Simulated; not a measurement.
System: Ni₂H, space group P-3m1 (No. 164).

The given structure:
```yaml
crystal:
  lattice:
    - [2.48092, 0.00000, 0.00000]
    - [-1.24046, 2.14854, 0.00000]
    - [0.00000, 0.00000, 4.10165]
  atoms:
    - { symbol: Ni, position: [0.66667, 0.33333, 0.76836] }
    - { symbol: Ni, position: [0.33333, 0.66667, 0.28764] }
    - { symbol: H, position: [0.00000, 0.00000, 0.02800] }
```

Computed with an electronic-structure code: elastic stress-strain coefficients at zero temperature from small strains of the given cell, Voigt order xx yy zz yz xz xy, Cartesian axes of the cell vectors; plane waves with PAW datasets, Γ-centred k mesh. Level: LDA, no spin polarisation.

- wave cutoff: 420 eV
- k mesh: 18×18×10
- occupations: Fermi–Dirac
- smearing width: 0.15 eV
- ions: relaxed
- strain amplitude: 0.005

Predict the Young's modulus as a surface whose radius and colour give its value in each direction.

Over all directions E runs from 194 to 304 GPa, a ratio of 1.56. E is 267 GPa along x, 267 GPa along y and 304 GPa along z, and 204 GPa along the body diagonal x + y + z. The Hill averages are K = 257 GPa and G = 95 GPa, Poisson's ratio 0.34; K/G = 2.70.

Stiffness matrix C (GPa), Voigt order:
|  | xx | yy | zz | yz | xz | xy |
| --- | --- | --- | --- | --- | --- | --- |
| xx | 395.7 | 191.1 | 181.4 | −21.1 | 0.0 | 0.0 |
| yy | 191.1 | 395.7 | 181.4 | 21.1 | 0.0 | 0.0 |
| zz | 181.3 | 181.3 | 415.7 | 0.0 | 0.0 | 0.0 |
| yz | −21.0 | 21.0 | 0.0 | 84.7 | 0.0 | 0.0 |
| xz | 0.0 | 0.0 | 0.0 | 0.0 | 84.7 | −21.0 |
| xy | 0.0 | 0.0 | 0.0 | 0.0 | −21.1 | 102.3 |

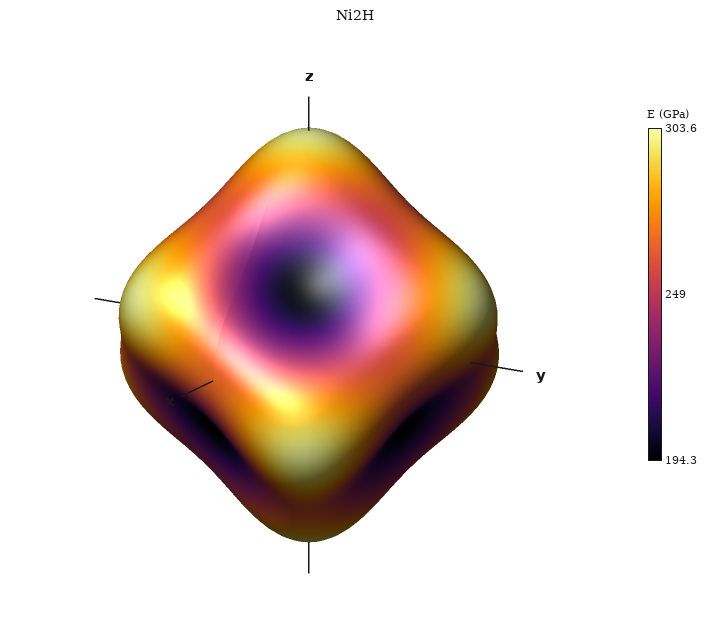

Keep in mind: a known weakness of the program can leave such a cell on a higher state; metal sensitive to the k mesh; no spin polarisation, a magnetic state may lie lower.

Cost: a run of the LDA elastic-constant calculation behind this (3 atoms in its input) took 8 min of wall time on one thread of Arm Neoverse V2, with a peak memory of 0.69 GiB. Launch command: `dft run input.yaml --threads 1 --pin off --max-ram 3072MiB --backend cpu --events-out ev --progress --plain --runs-dir out`. The host was shared with other jobs. The program was a development build.
